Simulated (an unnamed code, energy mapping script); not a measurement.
# Spin model of EuO from collinear orders

Aim: the exchange couplings of EuO from the energies of a few collinear orders, and the ordering temperature that they give.

Program: the unnamed code. Level of theory: PBEsol with U = 6.9 eV, J = 0.9 eV on Eu f, ortho-atomic projectors; plane waves, U on orthogonalised atomic orbitals unless named otherwise, collinear spin, no spin–orbit coupling. Results are calculated unless marked as measured.

The experiments to compare with:

“Growth of EuO single crystals at reduced temperatures” (2016, arxiv:1611.07465) quotes from earlier work for EuO, rock salt (undoped EuO, earlier literature): ordering temperature (Curie temperature of pristine EuO) 69 K [literature value quoted for comparison].

## (1) The starting structure

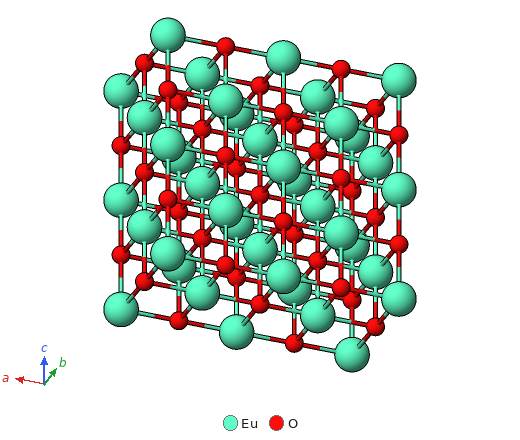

Start, viewed from a free direction; europium green, oxygen red. 2×1×2 cells are drawn. This picture shows the conventional cell, with its axes. Some periodic images of atoms are drawn too.

Coordinates:

```cif
data_structure
_symmetry_space_group_name_H-M 'P 1'
_symmetry_Int_Tables_number 1
_cell_length_a 3.6373
_cell_length_b 3.6373
_cell_length_c 3.6373
_cell_angle_alpha 60.000
_cell_angle_beta 60.000
_cell_angle_gamma 60.000
_cell_volume 34.03
loop_
_atom_site_label
_atom_site_type_symbol
_atom_site_fract_x
_atom_site_fract_y
_atom_site_fract_z
_atom_site_occupancy
Eu1 Eu 0.00000 0.00000 0.00000 1
O2 O 0.50000 0.50000 0.50000 1
```

With U and J typed apart the correction also acts on the shape of the shell and on Hund's coupling, which the single parameter U − J averages out.

## (2) Parallel start in cell A (4 atoms)

The parallel order is the zero of energy for this cell and mesh.

File input.yaml:

```yaml
crystal:
  lattice:
    - [0.0, -2.57195, -2.57195]
    - [-2.57195, 0.0, -2.57195]
    - [2.57195, 2.57195, -5.1439]
  atoms:
    - { symbol: Eu, position: [0.5, 0.5, 0.5], spin: 7.0 }
    - { symbol: Eu, position: [0.0, 0.0, 0.0], spin: 7.0 }
    - { symbol: O, position: [0.75, 0.75, 0.75] }
    - { symbol: O, position: [0.25, 0.25, 0.25] }
magnetization:
  spin_polarized: true
kpoints:
  mp_grid: { grid: [9, 9, 9] }
hamiltonian:
  xc: pbesol
  hubbard:
    sites:
      - { species: Eu, l: f, u: 6.9, j: 0.9 }
      - { site: 0, l: f, u: 6.9, j: 0.9, starting_ns: [{ spin: up, occupation_matrix: eu1_major }, { spin: down, occupation_matrix: eu1_minor }] }
      - { site: 1, l: f, u: 6.9, j: 0.9, starting_ns: [{ spin: up, occupation_matrix: eu1_major }, { spin: down, occupation_matrix: eu1_minor }] }
    projectors: ortho-atomic
    occupation_matrices:
      eu1_major:
        matrix:
          - [0.987, 0.0, 0.0, 0.0, 0.0, 0.0, 0.0]
          - [0.0, 0.991, 0.0, 0.0, 0.0, 0.003, 0.0]
          - [0.0, 0.0, 0.991, 0.0, 0.0, 0.0, -0.003]
          - [0.0, 0.0, 0.0, 0.993, 0.0, 0.0, 0.0]
          - [0.0, 0.0, 0.0, 0.0, 0.986, 0.0, 0.0]
          - [0.0, 0.003, 0.0, 0.0, 0.0, 0.989, 0.0]
          - [0.0, 0.0, -0.003, 0.0, 0.0, 0.0, 0.989]
      eu1_minor:
        matrix:
          - [0.005, 0.0, 0.0, 0.0, 0.0, 0.0, 0.0]
          - [0.0, 0.003, 0.0, 0.0, 0.0, -0.001, 0.0]
          - [0.0, 0.0, 0.003, 0.0, 0.0, 0.0, 0.001]
          - [0.0, 0.0, 0.0, 0.002, 0.0, 0.0, 0.0]
          - [0.0, 0.0, 0.0, 0.0, 0.001, 0.0, 0.0]
          - [0.0, -0.001, 0.0, 0.0, 0.0, 0.004, 0.0]
          - [0.0, 0.0, 0.001, 0.0, 0.0, 0.0, 0.004]
scf:
  occupations: { method: fermi_dirac, width: 0.05 }
output:
  eigenvalues: true
```

Run with:

```
dft run input.yaml --threads 8 --pin off --max-ram 61440MiB --backend cuda --events-out ev --progress --plain --runs-dir out --max-vram 78GiB
```

Numbers of over 12 decimals in the logs are rounded to 6 here.

What it wrote:

```text
Warning: crystal.symmetry: narrowed to the stabiliser of the occupation matrices — unitary ops 24 → 8; lowered by the specified shells (site 0, l: f), (site 1, l: f); largest admitted image defect 1.3e-15, smallest excluded 4.5e-4 — at a rounding scale rather than a splitting's, so precision (not physics) most likely lowered the group: (i) a fixed point transcribed at too few decimals — re-emit the block at full precision (to 7 decimals or more, rounded to nearest) from a symmetrised source (a converged report's `n_mat` / `n_mat_spinor`) (of a frozen-density pass: in the run whose state it reads); [rest of the remark cut]
Engine: dft, aarch64-unknown-linux-gnu
Pseudopotentials: kind: paw
Pseudopotential: Eu, paw, valence charge 17, recommended cutoff 420 eV (normal), Eu.paw
Pseudopotential: O, paw, valence charge 6, recommended cutoff 420 eV (normal), O.paw
Functional definition: PBEsol
  exchange = pbesol_x
  correlation = pbesol_c
[...]
Crystal: 4 atoms, lattice volume = 68.053 Å³
Basis set: ecut = 420 eV, 1297 PW (Γ)
Bands: 36, of which v1, the nominal top of the filled ones, is band 23 counted from 1 (22 counted from 0)
Symmetry: 8 space group operations
k-points: 205 of 729
Non-local potential: Eu, projectors of the file, l = 0: 3, l = 1: 2, l = 2: 2, l = 3: 3
Non-local potential: O, projectors of the file, l = 0: 2, l = 1: 2, l = 2: 1
PAW form: soft (Blöchl's): semilocal exchange-correlation on the pseudo side does not see the compensation charge
PAW frozen core: Eu, regenerated for the run's functional, and the local potential with it (the file was generated under x = pbe(κ = 0.804, μ = 0.219515), c = pbe(β = 0.066725))
PAW frozen core: O, regenerated for the run's functional, and the local potential with it (the file was generated under x = pbe(κ = 0.804, μ = 0.219515), c = pbe(β = 0.066725))
PAW one-centre angular grid: Eu, 590 points (default); XC on 64 Gauss nodes
PAW one-centre angular grid: O, 110 points (default); XC on 64 Gauss nodes
Initial density: superposition of atomic densities (chi_scale 0.1, normalization cell)
Starting moments: Σ|m| = 14 μB on 2 of 4 sites
Initial wavefunctions: pseudopotential atomic-orbital guess
[...]
Functional: x = pbesol(κ = 0.804, μ = 0.123457), c = pbesol(β = 0.046)
SCF iter   1: F=—  HF=-18453.974774 eV  |F-HF|=—  |Δ(HF+E_count)|=         —  Δρ=3.51e-1 (↑3.51e-1 ↓2.73e-1)  dr2=1.28e1  dr2_m=5.88e1  M=14.000 μB ∫|m|=14.433 μB  β_m=1.00  ethr=3.10e-3  ⟨swp⟩=5.1  Hψ=52431  notcnv=0
preconditioner: auto → Resta (q_TF=auto, 2.556 Å⁻¹)  ε∞=5.0  [insulator: Δε(μ)=1.896 eV  Ē_g=14.631 eV  σ=0.050 eV  W_gap=1.00  n_scr=22 (ndim 8)  ℏωp=29.2 eV  f_vac=0.000  D(μ)=0.00/eV (n_scr^D=0)  ε∞_Penn≈5.0]
spin=Collinear: Resta preconditioning applied to the charge; magnetization (m = ρ↑ − ρ↓) channel mixes plain (no charge-response kernel on spin).
SCF iter   2: F=—  HF=-18438.701339 eV  |F-HF|=—  |Δ(HF+E_count)|=    1.53e1  Δρ=6.22e-2 (↑6.22e-2 ↓3.17e-2)  dr2=2.47e0  dr2_m=1.00e0  M=14.000 μB ∫|m|=14.383 μB  β_m=1.00  ethr=3.10e-3  ⟨swp⟩=3.3  Hψ=41690  notcnv=0  defer=530
[...]
SCF iter   9: F=—  HF=-18455.763595 eV  |F-HF|=—  |Δ(HF+E_count)|=   1.43e-1  Δρ=4.50e-3 (↑4.50e-3 ↓3.58e-3)  dr2=6.31e-4  dr2_m=1.01e-2  M=14.000 μB ∫|m|=14.395 μB  β_m=0.30  ethr=9.01e-8  ⟨swp⟩=3.7  Hψ=43907  notcnv=0  defer=632
Mixer restart at iter 9: flushing history
spin-set hold released at iteration 9 (site moments contracting): the magnetisation degrees of freedom join the quasi-Newton model from the next iteration; the mixer history was flushed
SCF iter  10: F=—  HF=-18455.834177 eV  |F-HF|=—  |Δ(HF+E_count)|=   7.06e-2  Δρ=2.95e-3 (↑2.85e-3 ↓2.95e-3)  dr2=1.07e-5  dr2_m=5.24e-3  M=14.000 μB ∫|m|=14.397 μB  β_m=0.65  ethr=9.01e-8  ⟨swp⟩=3.2  Hψ=37003  notcnv=0  defer=622
SCF iter  11: F=—  HF=-18455.909027 eV  |F-HF|=—  |Δ(HF+E_count)|=   7.48e-2  Δρ=3.11e-3 (↑3.11e-3 ↓4.28e-4)  dr2=4.17e-3  dr2_m=1.85e-3  M=14.000 μB ∫|m|=14.402 μB  β_m=0.50  ethr=2.32e-8  ⟨swp⟩=4.9  Hψ=58030  notcnv=0  defer=642
SCF iter  12: F=—  HF=-18455.907091 eV  |F-HF|=—  |Δ(HF+E_count)|=   1.94e-3  Δρ=6.79e-4 (↑6.79e-4 ↓4.89e-4)  dr2=1.94e-5  dr2_m=2.12e-4  M=14.000 μB ∫|m|=14.404 μB  β_m=0.75  ethr=2.32e-8  ⟨swp⟩=3.6  Hψ=41397  notcnv=0  defer=749
SCF iter  13: F=—  HF=-18455.907199 eV  |F-HF|=—  |Δ(HF+E_count)|=   1.08e-4  Δρ=2.08e-4 (↑2.08e-4 ↓1.57e-4)  dr2=3.04e-5  dr2_m=1.30e-5  M=14.000 μB ∫|m|=14.406 μB  β_m=0.83  ethr=2.32e-8  ⟨swp⟩=2.1  Hψ=26169  notcnv=0  defer=748
SCF iter  14: F=—  HF=-18455.907201 eV  |F-HF|=—  |Δ(HF+E_count)|=   2.47e-6  Δρ=1.35e-4 (↑1.35e-4 ↓8.28e-5)  dr2=2.52e-5  dr2_m=7.01e-7  M=14.000 μB ∫|m|=14.407 μB  β_m=0.63  ethr=2.32e-8  ⟨swp⟩=2.4  Hψ=24529  notcnv=0  defer=746
SCF iter  15: F=—  HF=-18455.907195 eV  |F-HF|=—  |Δ(HF+E_count)|=   5.62e-6  Δρ=1.67e-5 (↑1.67e-5 ↓1.62e-5)  dr2=2.61e-8  dr2_m=1.62e-7  M=14.000 μB ∫|m|=14.407 μB  β_m=0.81  ethr=2.17e-10  ⟨swp⟩=10.9  Hψ=77234  notcnv=0
SCF iter  16: F=-18455.907195 eV  HF=-18455.907195 eV  |F-HF|=6.48e-10  |Δ(HF+E_count)|=   1.17e-7  Δρ=1.75e-6 (↑1.56e-6 ↓1.75e-6)  dr2=1.79e-9  dr2_m=1.18e-9  M=14.000 μB ∫|m|=14.408 μB  ethr=5.67e-11  ⟨swp⟩=5.1  Hψ=49847  notcnv=0
SCF 1 converged in 16 iterations: F = -18455.907195 eV  dr2 = 1.79e-9
  greatest PAW one-centre occupation: 1.000 electrons in one spin orbital (limit 2), on the Eu atom at site 1 (counted from 0), in its partial waves of l = 0
SCF converged after 16 iterations
Magnetization: 14.0000 μB (30.0000 up, 16.0000 down)
Absolute magnetization: 14.4076 μB (∫|ρ↑−ρ↓|, with the PAW one-centre terms)
Spin contamination: 0.0282 ħ² per cell (⟨S²⟩ above its minimum at these occupations)
Per-site moments (μB) at R_I (Å): [(6.755251, 1.060929), (6.755251, 1.060929), (-0.088491, 1.060929), (-0.088491, 1.060929)]
Free energy (F): -18455.907195 eV
Harris-Foulkes:  -18455.907195 eV  (|F-HF|=6.48e-10)
Internal energy: -18455.906421 eV  (E = F + TS)
E sigma→0 (E₀):  -18455.906808 eV
Entropy (-TS):   -0.000774 eV (-0.194 meV/atom)
Fermi energy:    12.731546 eV
--- Per-component energies (eV) ---
  E_band       = 102.952775
  E_kinetic    = 1052.446991
  E_local      = -3937.380085  (includes V_loc(G=0)·N_el)
  E_nonlocal   = 1060.807816
  E_hartree    = 1544.074884
  E_xc         = -498.917018
  E_vxc        = -593.614306  (∫ρ·V_xc dr)
  E_hubbard    = 0.549270  (on-site DFT+U / exact-exchange correction)
  E_vhub       = -40.572984  (the Hubbard potential's part of the band-sum identity)
  E_paw        = -12885.147481  (= ΣΔE_a)
  E_vpaw       = -526.887091  (= ΣTr[D̂ρ^β])
  E_aug_tail   = 0.004800  (compensation charges beyond the density's cutoff)
  E_ewald      = -4793.589835
  E_core_change = 1.244238  (= ΣΔE_core)
  E_smearing   = -0.000774  (= −TS)
  E_closure    = 0.000000  (closes the sum)
  Σ components = -18455.907195   (vs F -18455.907195, Δ=0.00e0)
--- DFT+U+J on-site energies (Liechtenstein; fll double counting; per corrected site; eV) ---
  site 0 (l=f): U=6.9000  J=0.9000  Tr N=6.9453  E_int=124.266525  E_dc=123.991890  E_U=0.274635
  site 1 (l=f): U=6.9000  J=0.9000  Tr N=6.9453  E_int=124.266525  E_dc=123.991890  E_U=0.274635
--- Specified on-site occupations, and those of the state reported ---
  electrons in the specified blocks: 13.8960 specified, 13.8905 found
  site 0 (l=f) ↓: largest change of an orbital's occupation 0.0009; electrons 0.0220 specified, 0.0189 found; spectral distance 0.0015
  site 1 (l=f) ↓: largest change of an orbital's occupation 0.0009; electrons 0.0220 specified, 0.0189 found; spectral distance 0.0015
  site 1 (l=f) ↑: largest change of an orbital's occupation 0.0009; electrons 6.9260 specified, 6.9264 found; spectral distance 0.0015
  site 0 (l=f) ↑: largest change of an orbital's occupation 0.0009; electrons 6.9260 specified, 6.9264 found; spectral distance 0.0015
--- Band table (eV; the first three rows and the last of 410) ---
  k-point 0 ↑: bands = [... 19 lower, 11.5956, 11.8561, 11.8561, 11.8770, 11.8776, 11.8776, 11.8806, 11.8868, ... 9 higher]
  k-point 1 ↑: bands = [... 19 lower, 11.6028, 11.8658, 11.8658, 11.8683, 11.8683, 11.8773, 11.8852, 11.8864, ... 9 higher]
  k-point 2 ↑: bands = [... 19 lower, 11.6234, 11.8343, 11.8343, 11.8781, 11.8856, 11.9030, 11.9060, 11.9060, ... 9 higher]
  k-point 204 ↓: bands = [... 19 lower, 17.9805, 19.5097, 19.7712, 20.3057, 20.7809, 21.6867, 21.7355, 21.8637, ... 9 higher]
Occupation matrices written to <dir>
```

Elapsed: 3.2 s, on 1 × NVIDIA GB200 with 8 threads of Arm Neoverse V2, shared host; peak memory 1.3 GiB.

Spin moment in the sphere by atom:

```csv
atom,spin moment in the sphere (μB)
Eu1,6.76
Eu2,6.76
O3,-0.09
O4,-0.09
```

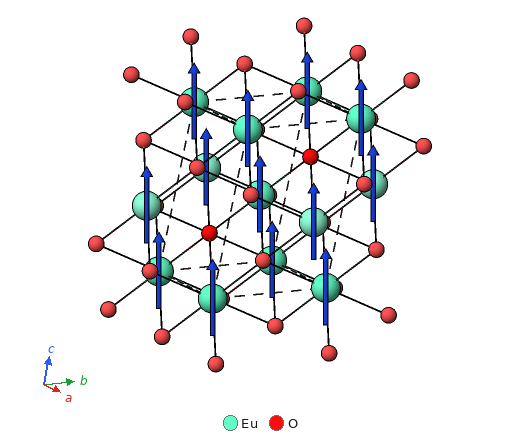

Spin moment in the sphere as arrows, the longest 6.76 μB. Up and down stand for the sign. Arrows give size and sign along the axis of quantisation, drawn up and down the page. Some periodic images of atoms are drawn too.

The run ends ferromagnetic.

## (3) Run 2 (compensated +−; cell A, 4 atoms)

This order reverses 6 of the 12 neighbours at 3.64 Å, 6 of the 6 neighbours at 5.14 Å and 12 of the 24 neighbours at 6.30 Å, counted for an average magnetic atom.

Edit input.yaml of step 2 so:

```diff
@@ -7,3 +7,3 @@
     - { symbol: Eu, position: [0.5, 0.5, 0.5], spin: 7.0 }
-    - { symbol: Eu, position: [0.0, 0.0, 0.0], spin: 7.0 }
+    - { symbol: Eu, position: [0.0, 0.0, 0.0], spin: -7.0 }
     - { symbol: O, position: [0.75, 0.75, 0.75] }
@@ -20,3 +20,3 @@
       - { site: 0, l: f, u: 6.9, j: 0.9, starting_ns: [{ spin: up, occupation_matrix: eu1_major }, { spin: down, occupation_matrix: eu1_minor }] }
-      - { site: 1, l: f, u: 6.9, j: 0.9, starting_ns: [{ spin: up, occupation_matrix: eu1_major }, { spin: down, occupation_matrix: eu1_minor }] }
+      - { site: 1, l: f, u: 6.9, j: 0.9, starting_ns: [{ spin: up, occupation_matrix: eu1_minor }, { spin: down, occupation_matrix: eu1_major }] }
     projectors: ortho-atomic
```

What it wrote:

```text
[...]
Crystal: 4 atoms, lattice volume = 68.053 Å³
Basis set: ecut = 420 eV, 1297 PW (Γ)
Bands: 36, of which v1, the nominal top of the filled ones, is band 23 counted from 1 (22 counted from 0)
Symmetry: 4 space group operations
k-points: 205 of 729
[...]
Starting moments: Σ|m| = 14 μB on 2 of 4 sites
[...]
the translation (0.5, 0.5, 0.5) carries every atom to within crystal.symmetry.tolerance of an atom of its element with the starting moment reversed, but both spin channels are solved: the dense algebra is the device's
SCF iter   1: F=—  HF=-18454.271483 eV  |F-HF|=—  |Δ(HF+E_count)|=         —  Δρ=3.15e-1 (↑3.15e-1 ↓3.15e-1)  dr2=1.28e1  dr2_m=5.91e1  M=0.000 μB ∫|m|=14.207 μB  β_m=1.00  ethr=3.10e-3  ⟨swp⟩=4.9  Hψ=53653  notcnv=0  defer=16
[...]
SCF iter   2: F=—  HF=-18438.668088 eV  |F-HF|=—  |Δ(HF+E_count)|=    1.56e1  Δρ=4.95e-2 (↑4.95e-2 ↓4.92e-2)  dr2=2.52e0  dr2_m=9.93e-1  M=-0.000 μB ∫|m|=14.144 μB  β_m=1.00  ethr=3.10e-3  ⟨swp⟩=3.0  Hψ=41095  notcnv=0  defer=3020
[...]
SCF iter   9: F=—  HF=-18455.718200 eV  |F-HF|=—  |Δ(HF+E_count)|=   1.43e-1  Δρ=3.79e-3 (↑3.76e-3 ↓3.79e-3)  dr2=9.77e-5  dr2_m=8.86e-3  M=0.000 μB ∫|m|=14.054 μB  β_m=0.30  ethr=1.17e-7  ⟨swp⟩=3.2  Hψ=33226  notcnv=0  defer=2530
[...]
SCF iter  15: F=-18455.861546 eV  HF=-18455.861546 eV  |F-HF|=9.38e-9  |Δ(HF+E_count)|=   3.05e-6  Δρ=2.94e-6 (↑2.90e-6 ↓2.94e-6)  dr2=2.93e-9  dr2_m=3.31e-9  M=0.000 μB ∫|m|=14.056 μB  ethr=2.17e-10  ⟨swp⟩=14.5  Hψ=94048  notcnv=0
SCF 1 converged in 15 iterations: F = -18455.861546 eV  dr2 = 2.93e-9
[...]
SCF converged after 15 iterations
Magnetization: 0.0000 μB (23.0000 up, 23.0000 down)
Absolute magnetization: 14.0562 μB (∫|ρ↑−ρ↓|, with the PAW one-centre terms)
[...]
Per-site moments (μB) at R_I (Å): [(6.746192, 1.060929), (-6.746192, 1.060929), (-2.9447921259289953e-7, 1.060929), (-2.9447921264310164e-7, 1.060929)]
Free energy (F): -18455.861546 eV
[...]
Internal energy: -18455.861534 eV  (E = F + TS)
E sigma→0 (E₀):  -18455.861540 eV
Entropy (-TS):   -0.000012 eV (-0.003 meV/atom)
Fermi energy:    12.798580 eV
[...]
--- Specified on-site occupations, and those of the state reported ---
  electrons in the specified blocks: 13.8960 specified, 13.9109 found
[...]
--- Band table (eV; the first three rows and the last of 410) ---
  k-point 0 ↑: bands = [... 19 lower, 11.9507, 12.2768, 12.3369, 12.3369, 13.9879, 15.9907, 16.1106, 16.1106, ... 9 higher]
  k-point 1 ↑: bands = [... 19 lower, 11.9507, 12.2490, 12.3198, 12.3198, 14.1579, 15.9499, 16.1721, 16.1721, ... 9 higher]
  k-point 2 ↑: bands = [... 19 lower, 11.9507, 12.1966, 12.2780, 12.2780, 14.6097, 15.8533, 16.3484, 16.3484, ... 9 higher]
  k-point 204 ↓: bands = [... 19 lower, 11.8413, 11.8546, 11.9884, 12.0636, 14.8366, 15.8444, 17.2850, 17.6358, ... 9 higher]
Occupation matrices written to <dir>
```

Wall time 3 s (1 × NVIDIA GB200 with 8 threads); peak memory 1.3 GiB; 12 s of CPU time.

Spin moment in the sphere by atom:

```csv
atom,spin moment in the sphere (μB)
Eu1,6.75
Eu2,-6.75
O3,0.00
O4,0.00
```

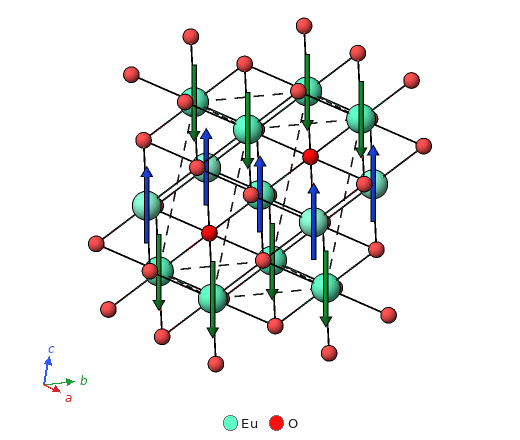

Spin moment in the sphere as arrows, the longest 6.75 μB. Up and down stand for the sign. Arrows give size and sign along the axis of quantisation, drawn up and down the page. The two directions have two colours. Some periodic images of atoms are drawn too.

The run ends antiferromagnetic, 22.63 meV a magnetic atom above the parallel order of its cell.

## (4) Parallel start in cell B (4 atoms)

A new cell needs its own zero of energy.

This run holds the same structure in another cell (c 6.300 → 5.144 Å, α 73.2 → 90.0°, β 73.2 → 90.0°, γ 60.0 → 90.0°).

Edit input.yaml of step 3 so:

```diff
@@ -3,9 +3,9 @@
     - [0.0, -2.57195, -2.57195]
-    - [-2.57195, 0.0, -2.57195]
-    - [2.57195, 2.57195, -5.1439]
+    - [0.0, 2.57195, -2.57195]
+    - [5.1439, 0.0, 0.0]
   atoms:
     - { symbol: Eu, position: [0.5, 0.5, 0.5], spin: 7.0 }
-    - { symbol: Eu, position: [0.0, 0.0, 0.0], spin: -7.0 }
-    - { symbol: O, position: [0.75, 0.75, 0.75] }
-    - { symbol: O, position: [0.25, 0.25, 0.25] }
+    - { symbol: Eu, position: [0.0, 0.0, 0.0], spin: 7.0 }
+    - { symbol: O, position: [0.5, 0.5, 0.0] }
+    - { symbol: O, position: [0.0, 0.0, 0.5] }
 magnetization:
@@ -13,3 +13,3 @@
 kpoints:
-  mp_grid: { grid: [9, 9, 9] }
+  mp_grid: { grid: [8, 8, 6] }
 hamiltonian:
@@ -20,3 +20,3 @@
       - { site: 0, l: f, u: 6.9, j: 0.9, starting_ns: [{ spin: up, occupation_matrix: eu1_major }, { spin: down, occupation_matrix: eu1_minor }] }
-      - { site: 1, l: f, u: 6.9, j: 0.9, starting_ns: [{ spin: up, occupation_matrix: eu1_minor }, { spin: down, occupation_matrix: eu1_major }] }
+      - { site: 1, l: f, u: 6.9, j: 0.9, starting_ns: [{ spin: up, occupation_matrix: eu1_major }, { spin: down, occupation_matrix: eu1_minor }] }
     projectors: ortho-atomic
```

What it wrote:

```text
[...]
Crystal: 4 atoms, lattice volume = 68.053 Å³
Basis set: ecut = 420 eV, 1297 PW (Γ)
Bands: 36, of which v1, the nominal top of the filled ones, is band 23 counted from 1 (22 counted from 0)
Symmetry: 16 space group operations
k-points: 84 of 384
[...]
Starting moments: Σ|m| = 14 μB on 2 of 4 sites
[...]
k-point 1 ↑: bands = [... 19 lower, 11.7404, 11.7404, 11.7660, 11.8506, 11.8506, 11.8559, 12.3899, 12.3899, ... 9 higher]
  k-point 2 ↑: bands = [... 19 lower, 11.7327, 11.7327, 11.7914, 11.7951, 11.7951, 11.8057, 12.1162, 12.3898, ... 9 higher]
  k-point 83 ↓: bands = [... 19 lower, 16.4198, 19.3214, 19.3214, 21.8427, 21.8427, 22.0308, 22.0308, 22.0308, ... 9 higher]
Occupation matrices written to <dir>
[key lines of the parts left out:]
SCF converged after 16 iterations
Magnetization: 14.0000 μB (30.0000 up, 16.0000 down)
Free energy (F): -18455.906916 eV
Fermi energy:    12.701575 eV
```

Wall time 1.9 s (1 × NVIDIA GB200 with 8 threads); peak memory 1.1 GiB; 5.1 s of CPU time.

The run ends ferromagnetic. For each magnetic atom its energy differs from the parallel run of the first cell by 0.23 meV, an error that one common reference would have brought in.

(Part 1 of 3 ends here.)

[Logs and program files are shortened in this print: banners, set-up blocks, solver, clock and traceback lines can be left out without a mark of their own.]

[Logs are printed without paths, hosts, clocks, repeated set-up lines and the standing remarks that a program may print on its own settings, such as how far it seeks lower states.]

[Hosts, paths, dates, database ids (printed as entryN), source tags and the programs' standing remarks are cut or masked in the printed files.]

[Where a cell is said to come from a database of computed structures, the database is the Materials Project.]
